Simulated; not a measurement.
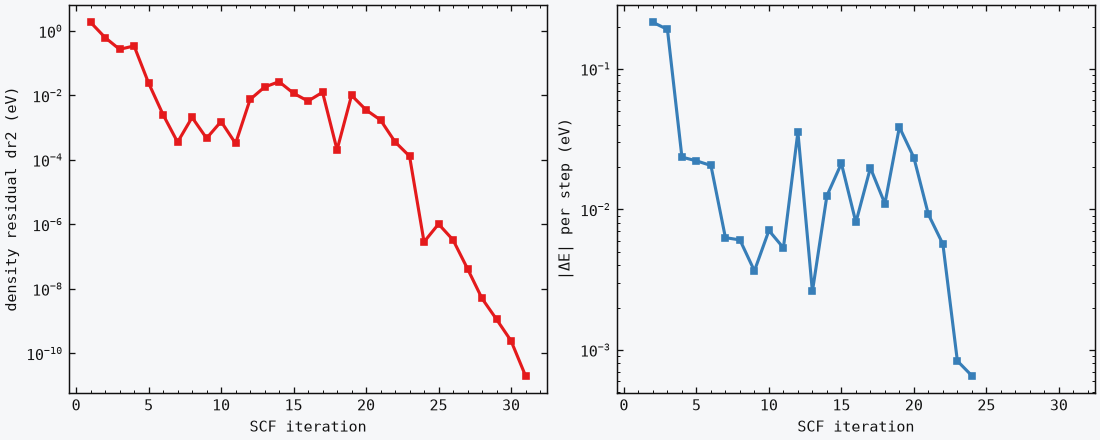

The plot shows the SCF iterations of a calculation: density residual dr2, step-to-step change of the Harris–Foulkes energy. Energy differences below 3 × 10⁻⁶ eV aren't drawn.

TaRe (2 atoms in the cell), run with an electronic-structure code.

```
crystal:
  lattice:
    - [1.59633333, -2.2893166218, 0.0]
    - [1.59633333, 2.2893166218, 0.0]
    - [0.0, 0.0, 4.4440948901]
  atoms:
    - { symbol: Re, position: [0.0, 0.0, 0.0] }
    - { symbol: Ta, position: [0.5, 0.5, 0.5] }
basis:
  ecutwfc: 500
  ecutrho_ratio: 4
kpoints:
  mp_grid: { grid: [12, 12, 8] }
hamiltonian:
  xc: r2scan
  dispersion: d3bjatm
  hubbard: { sites: [{ species: Ta, l: d, u_eff: 8.0 }], double_counting: fll }
scf:
  occupations: { method: gaussian, width: 0.05 }
output:
  forces: true
  stress: true
  write_density: true
  write_potential: true
  elf: true
  volumetric_format: npy
accuracy: high
```

Command:
```bash
dft run input.yaml --threads 4 --pin off --max-ram 9216MiB --backend cpu --events-out ev --progress --plain --runs-dir out
```

> Was self-consistency reached?

It converged, after 31 iterations. The residual falls unevenly and jumps up by a factor of two or more 6 times on the way down, most sharply at step 19 (by a factor of about 50).

> What is the residual at the start and at the end?

It starts near 2 and ends near 2 × 10⁻¹¹ eV.

Cost: the run behind this (2 atoms in its input) took 16 s on 4 threads of Arm Neoverse V1, with a peak memory of 0.73 GiB. The host was shared, and the program was a development build.
